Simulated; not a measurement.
# Relaxation around a Li interstitial in MgO

A Li interstitial in MgO, a crystal with space group Fm3̄m: neutral, in a supercell of 55 atoms whose total spin moment was set to 1 μB. The atoms were relaxed with r²SCAN.

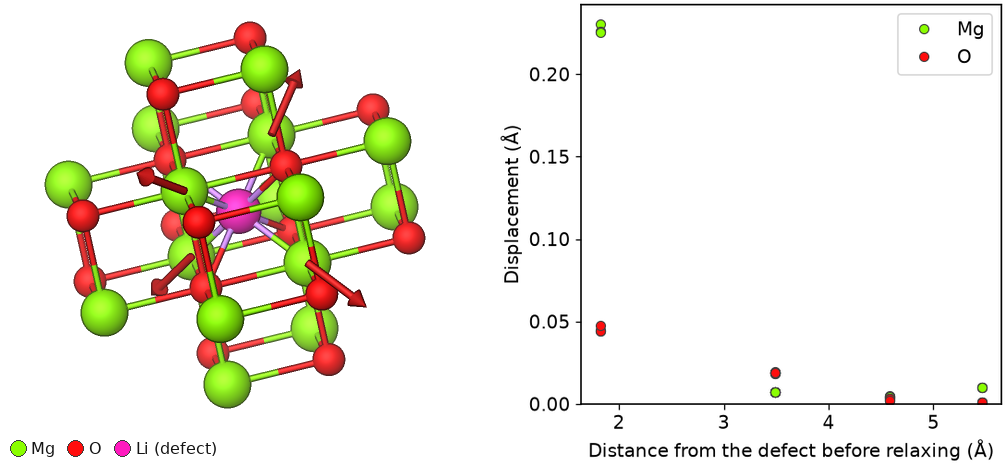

Left: the surroundings of the defect before relaxing, with arrows 7 times as long as the displacements. Right: how far each other atom moves.

The nearest neighbours of the Li atom are four O and four Mg. Some of them move toward it and others away: O from 1.82 Å to 1.78 Å; Mg from 1.82 Å to 2.05 Å. The largest displacement of another atom is 0.23 Å; beyond 4.5 Å, half the shortest distance between a defect and its periodic image, no atom moves by more than 0.02 Å.

Cost of the run (relaxation of atoms, r2SCAN, spin-polarised, LiMg27O27, 55 atoms, k-mesh 1×1×1, cutoff 500 eV): 2.9 min of wall time on 4 threads of Arm Neoverse V2, shared host.
